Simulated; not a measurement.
## Single-point calculation of GaNi

System: GaNi (Pm-3m, 2 atoms in the cell).
Method: DFT PBEsol, scalar-relativistic, plane waves, PAW, no spin polarisation.

The structure derives from an entry of the Crystallography Open Database. It belongs to a series of runs on one base structure; here: volume × 1.02, shape and atoms relaxed.

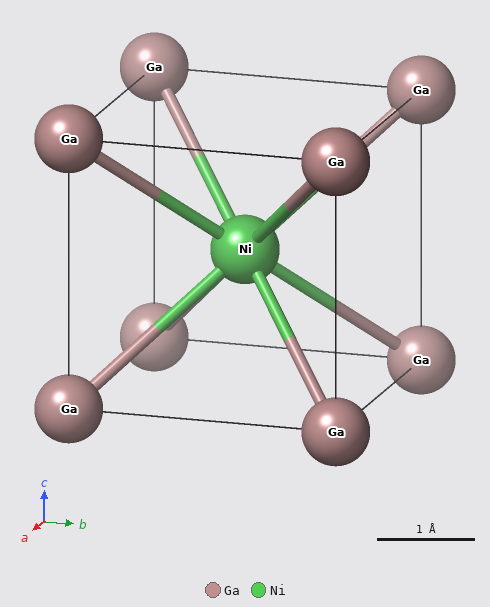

Figure 1. The input geometry (ball-and-stick view of the cell of the calculation, seen slightly off an axis). An atom can appear more than once, as a periodic image.

Input file:
```yaml
crystal:
  lattice:
    - [2.8934622255, 0.0, 0.0]
    - [0.0, 2.8934622255, 0.0]
    - [0.0, 0.0, 2.8934622255]
  atoms:
    - { symbol: Ga, position: [0.0, 0.0, 0.0] }
    - { symbol: Ni, position: [0.5, 0.5, 0.5] }
basis:
  ecutwfc: 420
kpoints:
  mp_grid: { grid: [14, 14, 14] }
hamiltonian:
  xc: pbesol
scf:
  occupations: { method: fermi_dirac, width: 0.15 }
output:
  forces: true
  stress: true
  eigenvalues: true
```

Run on 1 thread of Intel Xeon (Sapphire Rapids), 16 GiB of memory available, shared host.

Command:
```bash
dft run input.yaml --threads 1 --pin off --max-ram 3072MiB --backend cpu --events-out ev --progress --plain --runs-dir out
```

Output:
```
Engine: dft, x86_64-unknown-linux-gnu
Pseudopotentials: kind: paw
Pseudopotential: Ga, paw, valence charge 13, recommended cutoff 420 eV (normal), Ga.paw
Pseudopotential: Ni, paw, valence charge 18, recommended cutoff 420 eV (normal), Ni.paw
Functional definition: PBEsol
  exchange = pbesol_x
  correlation = pbesol_c
Crystal: 2 atoms, lattice volume = 24.224 Å³
Basis set: ecut = 420 eV, 461 PW (Γ), exchange–correlation on 40×40×40 points (8 copies of the dense FFT grid, shifted against one another)
Bands: 20, of which v1, the nominal top of the filled ones, is band 16 counted from 1 (15 counted from 0)
Symmetry: 48 space group operations
Space group: Pm-3m (ITA 221), of the structure as read, at distance tolerance 2.9e-5 Å
k-points: 120 of 2744
Non-local potential: Ga, projectors of the file, l = 0: 2, l = 1: 2, l = 2: 3, l = 3: 1
Non-local potential: Ni, projectors of the file, l = 0: 3, l = 1: 2, l = 2: 3, l = 3: 1
PAW form: soft (Blöchl's): semilocal exchange-correlation on the pseudo side does not see the compensation charge
PAW frozen core: Ga, regenerated for the run's functional, and the local potential with it (the file was generated under x = pbe(κ = 0.804, μ = 0.2195149727645171), c = pbe(β = 0.06672455060314922))
PAW frozen core: Ni, regenerated for the run's functional, and the local potential with it (the file was generated under x = pbe(κ = 0.804, μ = 0.2195149727645171), c = pbe(β = 0.06672455060314922))
PAW one-centre angular grid: Ga, 590 points (default); XC on 64 Gauss nodes
PAW one-centre angular grid: Ni, 590 points (default); XC on 64 Gauss nodes
Initial density: superposition of atomic densities (neutral atoms: chi_scale 0, normalization atom), corrected by the library's trained network
Initial wavefunctions: pseudopotential atomic-orbital guess
Functional: x = pbesol(κ = 0.804, μ = 0.12345679012345678), c = pbesol(β = 0.046)
SCF iter   1: F=—  HF=-9549.037470 eV  |F-HF|=—  |Δ(HF+E_count)|=         —  Δρ=2.24e-2  dr2=7.54e-2  ethr=1.77e-3  ⟨swp⟩=4.9  Hψ=9738  notcnv=0
preconditioner: auto → none  [metal: Δε(μ)=0.027 eV  Ē_g=15.044 eV  σ=0.150 eV  W_gap=0.04  n_scr=6 (ndim 8)  ℏωp=36.2 eV  f_vac=0.000  D(μ)=0.95/eV (n_scr^D=6)  sad-step TF]
SCF iter   2: F=—  HF=-9549.029273 eV  |F-HF|=—  |Δ(HF+E_count)|=   8.20e-3  Δρ=9.65e-3  dr2=1.67e-2  ethr=2.43e-4  ⟨swp⟩=1.8  Hψ=3479  notcnv=0  defer=1
SCF iter   3: F=—  HF=-9549.027367 eV  |F-HF|=—  |Δ(HF+E_count)|=   1.91e-3  Δρ=1.80e-3  dr2=4.89e-4  ethr=5.40e-5  ⟨swp⟩=1.1  Hψ=2407  notcnv=0  defer=1
SCF iter   4: F=—  HF=-9549.027188 eV  |F-HF|=—  |Δ(HF+E_count)|=   1.79e-4  Δρ=5.54e-4  dr2=5.22e-5  ethr=1.58e-6  ⟨swp⟩=2.2  Hψ=3665  notcnv=0  defer=1
SCF iter   5: F=—  HF=-9549.027146 eV  |F-HF|=—  |Δ(HF+E_count)|=   4.18e-5  Δρ=1.06e-4  dr2=3.74e-7  ethr=1.68e-7  ⟨swp⟩=2.1  Hψ=3479  notcnv=0  defer=1
SCF iter   6: F=-9549.027148 eV  HF=-9549.027148 eV  |F-HF|=6.26e-8  |Δ(HF+E_count)|=   1.75e-6  Δρ=1.17e-5  dr2=1.50e-8  ethr=3.23e-10  ⟨swp⟩=6.2  Hψ=11798  notcnv=0
SCF 1 converged in 6 iterations: F = -9549.027148 eV  dr2 = 1.50e-8
  greatest PAW one-centre occupation: 1.001 electrons in one spin orbital (limit 2), on the Ni atom at site 1 (counted from 0), in its partial waves of l = 1
SCF converged after 6 iterations
Free energy (F): -9549.027148 eV
Harris-Foulkes:  -9549.027148 eV  (|F-HF|=6.26e-8)
Internal energy: -9548.959516 eV  (E = F + TS)
E sigma→0 (E₀):  -9548.993332 eV
Entropy (-TS):   -0.067632 eV (-33.816 meV/atom)
Fermi energy:    16.415012 eV
--- Per-component energies (eV) ---
  E_band       = -270.718234
  E_kinetic    = 403.357891
  E_local      = -5177.404807  (includes V_loc(G=0)·N_el)
  E_nonlocal   = 1068.003856
  E_hartree    = 2274.868022
  E_xc         = -154.012362
  E_vxc        = -168.868979  (∫ρ·V_xc dr)
  E_paw        = -3550.342822  (= ΣΔE_a)
  E_vpaw       = -945.553539  (= ΣTr[D̂ρ^β])
  E_aug_tail   = 0.000453  (compensation charges beyond the density's cutoff)
  E_ewald      = -4414.490014
  E_core_change = 1.060267  (= ΣΔE_core)
  E_smearing   = -0.067632  (= −TS)
  E_closure    = -0.000000  (closes the sum)
  Σ components = -9549.027148   (vs F -9549.027148, Δ=0.00e0)
--- Forces (eV/Å), atoms counted from 1 ---
  atom   1  Ga    -0.00000000     0.00000000    -0.00000000
  atom   2  Ni     0.00000000     0.00000000    -0.00000000
  max |Σ_I F_I| component: 8.61e-30 eV/Å
--- Stress (GPa, compression-positive) ---
       -3.292511       0.000000       0.000000
        0.000000      -3.292511      -0.000000
       -0.000000      -0.000000      -3.292511
  P = ⅓ Tr σ = -3.2925 GPa (-32.925 kbar)
--- Band table (eV; the first three rows and the last of 120) ---
  k-point 0: bands = ["-86.5260", "-47.0836", "-47.0836", "-47.0836", "1.1703", "1.1703", "1.5026", "1.5026", "1.5026", "4.2095", "13.4913", "13.4913", "14.9774", "14.9774", "14.9774", "21.2603", "21.2603", "21.2603", "26.8673", "26.8673"]
  k-point 1: bands = ["-86.5259", "-47.0847", "-47.0835", "-47.0835", "1.1728", "1.1833", "1.4977", "1.4977", "1.5036", "4.3044", "13.4789", "13.5003", "14.9253", "14.9253", "14.9776", "20.4640", "21.4181", "21.4181", "26.8964", "27.2916"]
  k-point 2: bands = ["-86.5257", "-47.0878", "-47.0833", "-47.0833", "1.1798", "1.2189", "1.4841", "1.4841", "1.5066", "4.5895", "13.4078", "13.5258", "14.7872", "14.7872", "14.9782", "18.9108", "21.8729", "21.8729", "26.9840", "27.5644"]
  k-point 119: bands = ["-86.5220", "-47.1017", "-47.1017", "-47.1017", "1.2462", "1.2462", "1.2462", "1.6590", "1.6590", "12.1382", "12.1382", "12.1382", "15.4655", "15.4655", "16.8510", "19.8196", "19.8196", "19.8196", "20.4455", "20.4455"]
```

Results in brief:

```tsv
quantity	value
outcome	converged
space group (tolerance 0.01 Å)	Pm-3m (221)
electrons treated	31
free energy	−9549.0271 eV
Fermi energy	16.415 eV
gap on the k-point mesh	none (metallic)
pressure	−3.29 GPa
largest force (length of the vector)	under 0.001 eV/Å
wall time	2.2 s
peak memory	0.41 GiB
```

Remarks:

Results for this metal are sensitive to the k-point mesh. The run has no spin polarisation, so a magnetic state may lie lower.
